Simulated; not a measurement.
# MgO: thermal expansion from first principles

Periclase (MgO) in the cubic space group Fm3̄m, with a = 4.208 Å. Computed with PBE+D3(BJ) phonons in the quasi-harmonic approximation.

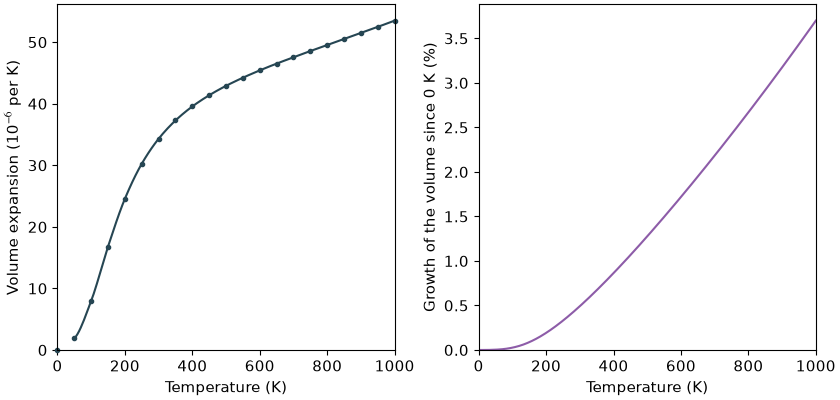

At 300 K the volume grows by 34.3 × 10⁻⁶ per kelvin, which is 11.4 × 10⁻⁶ for a length. From 0 to 1000 K the volume grows by 3.70 % in all. These are quasi-harmonic values: phonons at several volumes, no other anharmonic effects.

Measured cost of this study's runs, whether or not they are used above (unnamed code, PBE+D3(BJ), MgO, 2 atoms, k-mesh 12×12×12), all on 4 threads of Arm Neoverse V1, shared host:

| run | cutoff | q-mesh | wall time |
| --- | --- | --- | --- |
| cell relaxation | 420 eV | – | 2.4 s |
| DFPT phonons and thermal expansion | 487.2 eV | 4×4×4 | 12 min |
